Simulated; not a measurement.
# Bands by layer and vacuum level of the (111) face of fcc Ca (6-atom slab), part 2 of 3

Wanted: the bands by layer, the work function or ionisation potential, and valence spectra of the (111) face of fcc Ca (6-atom slab).

DFT, PBEsol, plane-wave PAW, default files, scalar-relativistic.

So far, work function, upper face (eV): step 2 (relaxing the atoms) 2.88.

## Step 3: Layer-resolved bands, DOS and potential

The main run: bands along the zone's path, each state's share in the top and middle regions, the DOS and the planar potential.

Contents of input.yaml:

```yaml
crystal:
  lattice:
    - [3.951595536, 0.0, 0.0]
    - [1.975797768, 3.4221821196, 0.0]
    - [0.0, 0.0, 32.1323212217]
  atoms:
    - { symbol: Ca, position: [1.0, 0.0, 0.7401085155] }
    - { symbol: Ca, position: [0.3333333333, 0.3333333333, 0.6462043009] }
    - { symbol: Ca, position: [0.6666666667, 0.6666666667, 0.550205901] }
    - { symbol: Ca, position: [1.0, 0.0, 0.449794099] }
    - { symbol: Ca, position: [0.3333333333, 0.3333333333, 0.3537956991] }
    - { symbol: Ca, position: [0.6666666667, 0.6666666667, 0.2598914845] }
kpoints:
  mp_grid: { grid: [12, 12, 1] }
scf:
  occupations: { method: fermi_dirac, width: 0.05 }
  n_extra_bands: 14
hamiltonian:
  xc: pbesol
  pseudopotentials: { kind: paw }
output:
  forces: true
  write_potential: true
  volumetric_format: []
  efg: { contact_densities: true }
  dos:
    projected: true
    de: 0.05
    e_range: [-30, 12]
    method: { smearing: { sigma: 0.15, scheme: gaussian } }
  eigenstates:
    kpoints:
      - [-0.33333333, 0.33333333, 0.0]
      - [-0.36666667, 0.31666667, 0.0]
      - [-0.4, 0.3, 0.0]
      - [-0.43333333, 0.28333333, 0.0]
      - [-0.46666667, 0.26666667, 0.0]
      - [0.5, 0.25, 0.0]
      # [... 40 more points ...]
      - [-0.36666667, 0.26666667, 0.0]
      - [-0.35, 0.3, 0.0]
    e_range: [-8.0, 4.0]
    unfold:
      supercell_matrix: [[1, 0, 0], [0, 1, 0], [0, 0, 1]]
      layers:
        axis: 3
        edges: [0.135406, 0.306843, 0.453048, 0.546952, 0.693156, 0.864594]
```

Run with:

```
$ dft run input.yaml --threads 4 --pin off --max-ram 10240MiB --backend cpu --events-out ev --progress --plain --runs-dir out
```

Numbers of over 12 decimals in the logs are rounded to 6 here.

The program printed:

```text
[...]
Crystal: 6 atoms, lattice volume = 434.528 Å³
Basis set: ecut = 420 eV, 8603 PW (Γ), exchange–correlation on 54×54×432 points (8 copies of the dense FFT grid, shifted against one another)
Bands: 44, of which v1, the nominal top of the filled ones, is band 30 counted from 1 (29 counted from 0)
Symmetry: 12 space group operations
[...]
k-points: 19 of 144
[...]
SCF iter   1: F=—  HF=-10761.575704 eV  |F-HF|=—  |Δ(HF+E_count)|=         —  Δρ=2.47e-3  dr2=1.03e0  ethr=1.77e-3  ⟨swp⟩=14.0  Hψ=5237  notcnv=0  defer=9
[...]
SCF iter   8: F=-10761.556181 eV  HF=-10761.556181 eV  |F-HF|=1.26e-8  |Δ(HF+E_count)|=   3.01e-8  Δρ=1.52e-6  dr2=2.86e-8  ethr=1.67e-10  ⟨swp⟩=9.4  Hψ=4491  notcnv=0
SCF 1 converged in 8 iterations: F = -10761.556181 eV  dr2 = 2.86e-8
[...]
NSCF: frozen V_eff on 48 k-points
[...]
SCF converged after 8 iterations
Free energy (F): -10761.556181 eV
[...]
Internal energy: -10761.489025 eV  (E = F + TS)
E sigma→0 (E₀):  -10761.522603 eV
Entropy (-TS):   -0.067156 eV (-11.193 meV/atom)
Fermi energy:    1.745638 eV
[...]
--- Forces (eV/Å), atoms counted from 1 ---
  atom   1  Ca     0.00000000     0.00000000     0.00274967
  atom   2  Ca     0.00000000     0.00000000     0.00279004
  atom   3  Ca    -0.00000000    -0.00000000    -0.12019200
  atom   4  Ca    -0.00000000     0.00000000     0.12019200
  atom   5  Ca     0.00000000     0.00000000    -0.00279004
  atom   6  Ca    -0.00000000    -0.00000000    -0.00274967
  max |Σ_I F_I| component: 3.47e-18 eV/Å
--- PAW observables at the nuclei: V_zz in 10²¹ V/m², potentials from the cell's mean, atoms counted from 1 ---
  atom   1  Ca V_zz =    +2.295140   η = 0.0000   by run symmetry: allowed
            electrostatic potential = -2205.756839 V   contact ρ = 41146.845891 e/Å³
  atom   2  Ca V_zz =    +0.943339   η = 0.0000   by run symmetry: allowed
            electrostatic potential = -2206.253168 V   contact ρ = 41145.810322 e/Å³
  atom   3  Ca V_zz =    +0.654052   η = 0.0000   by run symmetry: allowed
            electrostatic potential = -2206.138304 V   contact ρ = 41145.677429 e/Å³
  atom   4  Ca V_zz =    +0.654052   η = 0.0000   by run symmetry: allowed
            electrostatic potential = -2206.138304 V   contact ρ = 41145.677429 e/Å³
  atom   5  Ca V_zz =    +0.943339   η = 0.0000   by run symmetry: allowed
            electrostatic potential = -2206.253168 V   contact ρ = 41145.810322 e/Å³
  atom   6  Ca V_zz =    +2.295140   η = 0.0000   by run symmetry: allowed
            electrostatic potential = -2205.756839 V   contact ρ = 41146.845891 e/Å³
--- Band table (eV; the first three rows and the last of 19) ---
  k-point 0: bands = [... 26 lower, -1.5192, -0.9303, -0.2045, 0.4550, 1.7417, 2.0260, 2.3787, 2.8718, ... 10 higher]
  k-point 1: bands = [... 26 lower, -1.4207, -0.8344, -0.1120, 0.5486, 1.7604, 2.0662, 2.4096, 2.8727, ... 10 higher]
  k-point 2: bands = [... 26 lower, -1.1322, -0.5551, 0.1550, 0.8150, 1.8127, 2.1741, 2.4883, 2.8566, ... 10 higher]
  k-point 18: bands = [... 26 lower, 1.5042, 1.5892, 1.6105, 1.6105, 1.8648, 1.9383, 1.9383, 2.2424, ... 10 higher]
```

Wall time 18 s (4 threads of Arm Neoverse V1, shared host); peak memory 1 GiB.

Numbers from this step:

```
zero of energy                                 : Fermi level
share of occupied states in no projected shell : 0.0623 of the occupied states in the window
DOS at the Fermi level                         : 8.322 states/eV/cell
```

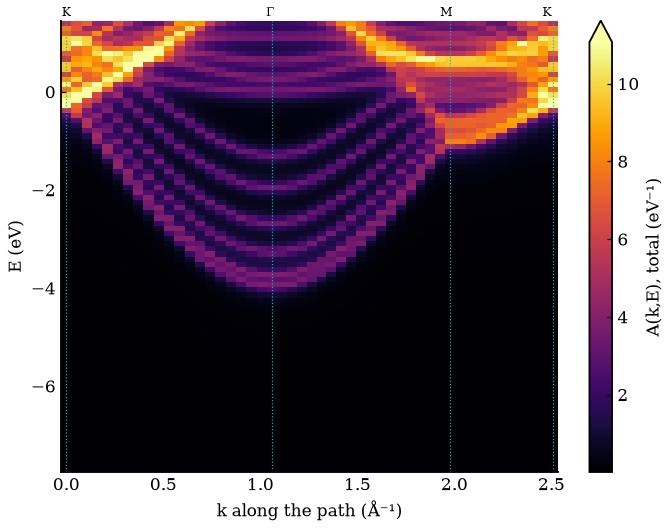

A(k,E), total over k along the path and E. Zero: Fermi level.

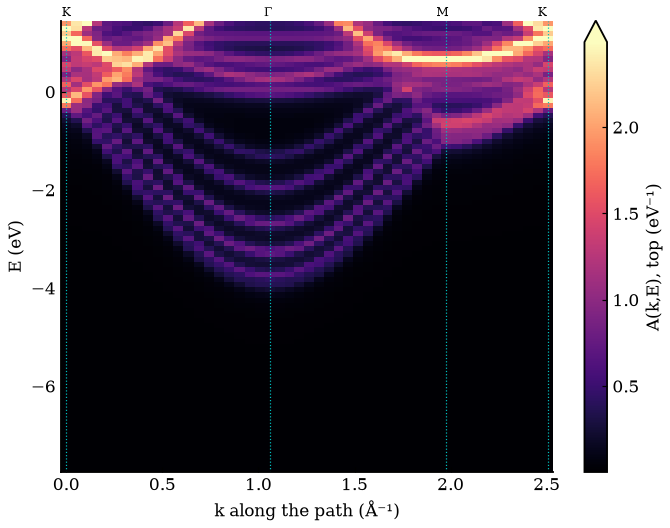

A(k,E), top over k along the path and E. Zero: Fermi level.

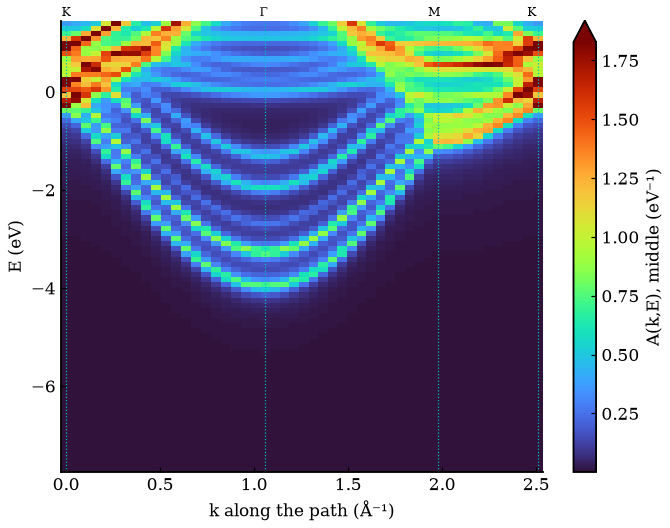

A(k,E), middle over k along the path and E. Zero: Fermi level.

Peaks of A(k,E) at the labelled points: for each region the eleven nearest the zero at most, each over 6 % of that point's highest, and the highest may be left out; weight and spread sum the levels within three half widths or 0.3 eV, so near peaks share levels. Peaks of the spectral function, the first 40 of 63 rows:

```
point  weight on  E (eV)  A (1/eV)  weight near the peak  rms spread of levels (eV)
    K      total   -0.18     15.97                     7                      0.121
    K      total    0.18     11.03                     3                      0.035
    K      total    0.52     11.05                     4                      0.134
    K      total    0.92      10.7                     5                      0.108
    K      total    1.08     9.952                     7                      0.183
    K      total    1.32     7.972                     4                      0.115
    K        top   -0.16     2.426                 1.084                      0.131
    K        top    0.16     1.666                 0.707                      0.143
    K        top    0.52     1.576                 0.547                      0.132
    K        top     1.1     2.781                 1.879                      0.174
    K        top    1.32     2.922                 1.432                      0.113
    K     middle   -0.24     2.035                 0.653                      0.045
    K     middle    0.16     2.698                 0.976                      0.098
    K     middle    0.52      1.08                 0.496                      0.147
    K     middle    0.92     2.434                 1.001                       0.09
    Γ      total   -3.26     3.511                     1                          0
    Γ      total   -2.68     3.418                     1                          0
    Γ      total   -1.96     3.362                     1                          0
    Γ      total    -1.3     3.337                     1                          0
    Γ      total       0     3.754                     2                      0.142
    Γ      total    0.28     3.946                     2                      0.142
    Γ      total    0.64     3.787                     1                          0
    Γ      total    1.12      3.82                     1                          0
    Γ        top   -3.74      0.68                 0.263                      0.104
    Γ        top   -3.26     0.823                  0.24                          0
    Γ        top   -2.68      0.78                  0.23                          0
    Γ        top   -1.96     0.643                 0.191                          0
    Γ        top    -1.3     0.445                 0.129                          0
    Γ        top       0      0.91                 0.571                       0.14
    Γ        top    0.28     1.256                 0.571                       0.14
    Γ        top    0.64     0.957                  0.25                          0
    Γ        top    1.12     0.864                 0.223                          0
    Γ     middle   -3.96     0.775                  0.25                      0.054
    Γ     middle   -3.26     0.869                 0.264                          0
    Γ     middle   -2.68     0.255                 0.066                          0
    Γ     middle   -1.94      0.59                 0.179                          0
    Γ     middle    -1.3     0.527                 0.159                          0
    Γ     middle       0     0.493                   0.2                       0.13
    Γ     middle    0.28     0.286                   0.2                       0.13
    Γ     middle    0.64     0.428                 0.115                          0
```

The DOS has structure finer than the step of the table below, so its rows give means over 2.5 eV, whole bins alone (the curve runs from -25.4 to 1.82 eV). Peaks (eV: height): total -23.27: 37.2, -22.88: 73.8, 0.72: 18.3; Ca 3d* 0.72: 17.9; Ca 4s -2.58: 2.34, -1.98: 2.95, -0.88: 3.87; Ca 4p -2.58: 0.0234, -2.08: 0.0292, -1.48: 0.0270; Ca 3p -23.27: 37.2, -22.88: 73.7.

* holds the states left over by the projection beside any projected weight of its own. The DOS by E, zero at the Fermi level; means over each step; values in states/eV/cell:

```
E (eV)   total  Ca 3d*   Ca 4s    Ca 4p  Ca 3p
 -22.5    14.4       0  0.0248        0   14.4
 -20.0       0       0       0        0      0
 -17.5       0       0       0        0      0
 -15.0       0       0       0        0      0
 -12.5       0       0       0        0      0
 -10.0       0       0       0        0      0
  -7.5       0       0       0        0      0
  -5.0  0.0515  1.9e-4  0.0511   1.4e-4      0
  -2.5    2.19   0.116    2.05   0.0176      0
   0.0    8.79    7.04    1.74  0.00646      0
```

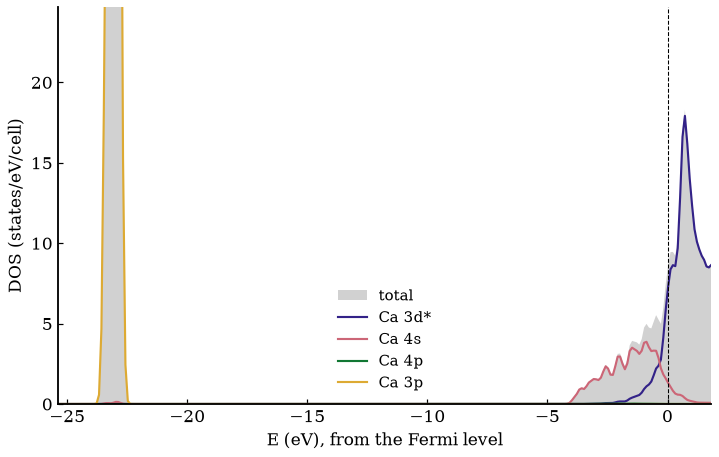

DOS against E. The peaks of deep states run off the scale.

Sums over each group's atoms; a table of it gives point samples, which can step over narrow peaks. The DOS of the group by E, zero at the Fermi level; 7 of 12 lines; values in states/eV:

```
E (eV)  other layers: Ca 4s  layer 1: Ca 4s  layer 3: Ca 4s  layer 2: Ca 4s  other layers: Ca 4p  layer 2: Ca 4p  layer 3: Ca 4p
 -25.0                    0               0               0               0                    0               0               0
 -22.5               5.9e-4          1.6e-4          1.4e-4          2.9e-4                    0               0               0
 -20.0                    0               0               0               0                    0               0               0
 -17.5                    0               0               0               0                    0               0               0
 -15.0                    0               0               0               0                    0               0               0
 -12.5                    0               0               0               0                    0               0               0
 -10.0                    0               0               0               0                    0               0               0
  -7.5                    0               0               0               0                    0               0               0
  -5.0                    0               0               0               0                    0               0               0
  -2.5                 1.11           0.414           0.356           0.338               0.0111         0.00494         0.00346
   0.0                0.694           0.242           0.229           0.223              0.00148          4.9e-4          4.0e-4
```

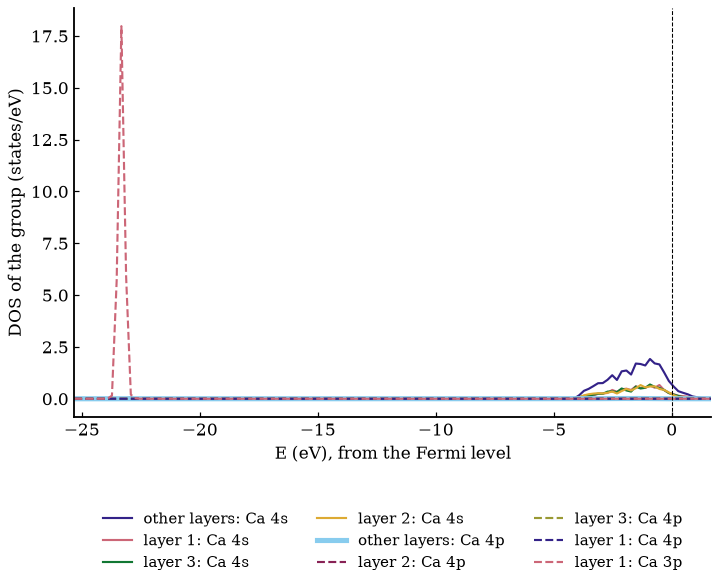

DOS of the group against E.

Simulated valence spectra by photon energy, shown to 13 eV, since a deeper line would dwarf them at some energies; the 100 % can be that line's tail at the edge; this run's widths, added to any smearing of the DOS itself: Gaussian 0.3 eV, Lorentzian 0.2 eV. Intensity against binding energy, zero at the Fermi level; values in % of the maximum within 13 eV:

```
binding energy (eV)  21.2 eV  150 eV  1486.7 eV  5414.7 eV  9251.7 eV
                  0     76.9    75.2       36.0       30.7       30.4
                  2     11.1    20.9       73.8       75.4       75.4
                  4     1.00    2.46       10.4       10.4       10.4
                  6    0.153   0.515       1.15      0.711      0.638
                  8   0.0766   0.487       1.01      0.436      0.343
                 10   0.0465   0.572       1.17      0.402      0.277
                 12        -   0.752       1.53      0.464      0.289
```

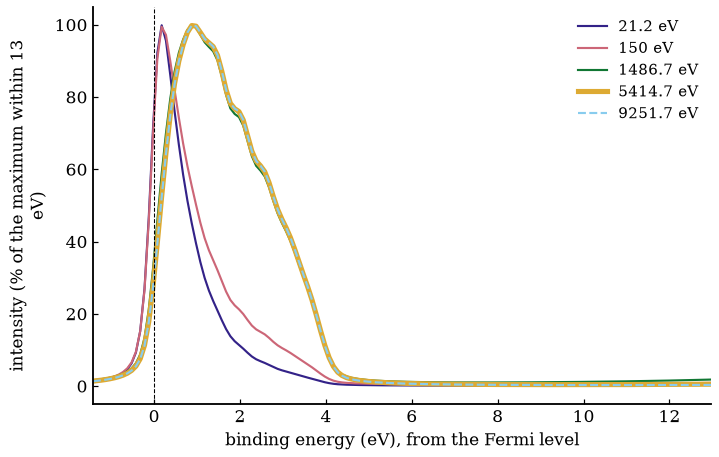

Intensity against binding energy.

Maxima picked by a test of local sharpness, so broad peaks and shoulders can be missing; peaks within 0.45 eV of a curve's cut are left out. Valence peaks, by row:

```
photon energy (eV)  binding energy (eV)  height (% of the maximum within 13 eV)  main shell  its share (%)
              21.2                  0.2                                     100      Ca 3d*          96.48
               150                   23                                    2692       Ca 3p          99.99
               150                  0.2                                     100      Ca 3d*          89.04
              1487                22.95                                    6108       Ca 3p          99.97
              1487                  0.9                                     100       Ca 4s          96.37
              5415                22.95                                    1624       Ca 3p          99.86
              5415                  0.9                                     100       Ca 4s          99.66
              9252                22.95                                   880.6       Ca 3p          99.75
              9252                  0.9                                     100       Ca 4s          99.86
```

The planar mean, electrostatic potential oscillates, so the rows of the table below give means over windows of 3.12 Å about each position, cut where the curve ends. Its maxima inside the range that stand out by 2 % of the span (Å: eV): 9.8: 1.31, 12.9: 1.46, 16.1: 1.76, 19.2: 1.46, 22.3: 1.31. Its minima: 8.3: -9.48, 11.3: -9.18, 14.4: -9.34, 17.7: -9.34, 20.8: -9.18, 23.8: -9.48.

From the Fermi level. Planar mean, electrostatic potential against z; means over each step:

```
z (Å)  planar mean, electrostatic potential (eV)
 1.56                                       2.88
 4.68                                       2.78
 7.80                                      -3.00
10.92                                      -2.95
14.04                                      -2.93
17.16                                      -2.83
20.28                                      -2.90
23.40                                      -3.17
26.52                                       2.36
29.64                                       2.88
```

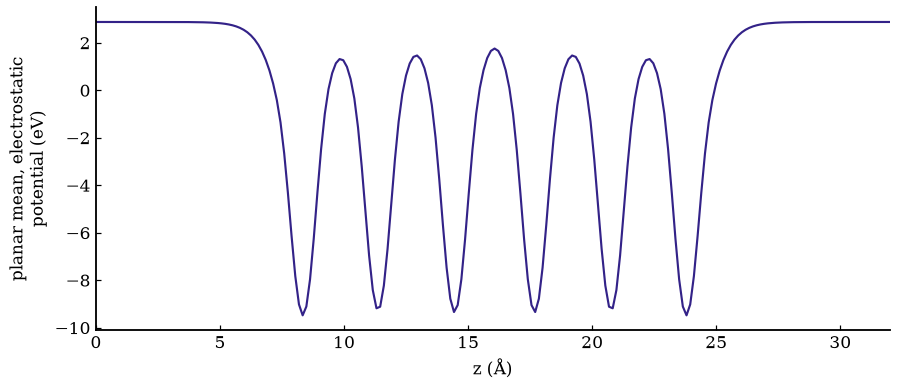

Planar mean, electrostatic potential against z.

(Continued in part 3 of 3.)

[Logs are printed without paths, hosts, clocks, repeated set-up lines and the standing remarks that a program may print on its own settings, such as how far it seeks lower states.]

[Hosts, paths, dates, database ids (printed as entryN), source tags and the programs' standing remarks are cut or masked in the printed files.]

[Maps of the electrostatic potential energy from the program leave out the sawtooth potential of an applied field or a dipole correction, so their vacuum need not be flat; work functions include it.]
